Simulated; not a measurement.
MnCo

```xyz
2
Lattice="2.8536 0.0000 0.0000 0.0000 2.8536 0.0000 0.0000 0.0000 2.8536" Properties=species:S:1:pos:R:3 pbc="T T T"
Mn    0.0000    0.0000    0.0000
Co    1.4268    1.4268    1.4268
```

Space group Pm-3m; a structure from a database of computed crystals, not necessarily the ambient phase; spin-polarised.

All numbers below come from DFT, PBE, PAW with the program's default frozen-core files, scalar-relativistic.

The density is the valence pseudo-density of a PAW calculation; it isn't the true density close to the nuclei.

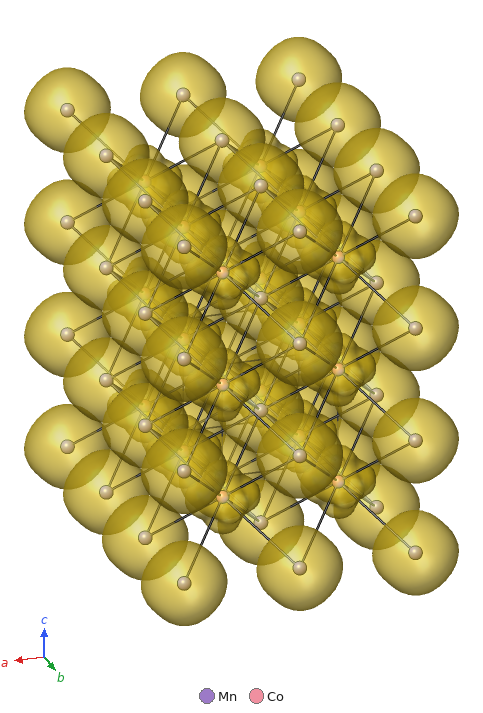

Figure 1. Isosurfaces of the spin density at +0.1 (yellow) and −0.1 e/Å³ (cyan), seen at an oblique angle. Sticks mark near contacts.

### Describe the spin distribution.

The spin density sits on Mn: +2.8 μB; Co: +1.3 μB in one cell of 2 atoms: parallel moments (a ferromagnetic arrangement) in this solution. The cell of the calculation (2 atoms) carries 4.0 μB of net spin moment. Only one sign reaches the isovalue.

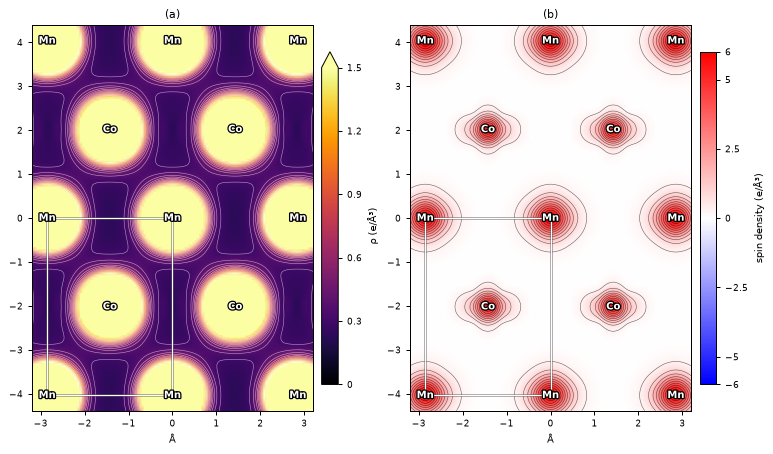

Figure 2. (a) valence charge density (pseudo); (b) spin density on the (110) plane of the conventional cell.

### Interpret the plot.

Atoms in the plane: Mn and Co.
Mn–Co (2.47 Å): the density is about 0.35 e/Å³ at the midpoint.
Between the atoms the lowest density in this plane is 0.23 e/Å³.

### Does the calculation give a band gap?

It is metallic or semimetallic at this level of theory: no gap opens.

Time and hardware: the run behind this (2 atoms in its input) took 5 s of wall time on 2 threads of Arm Neoverse V1, with a peak memory of 0.35 GiB. The command was `dft run input.yaml --threads 2 --pin off --max-ram 5120MiB --backend cpu --events-out ev --progress --plain --runs-dir out`. The host was shared with other jobs. The program was a development build.
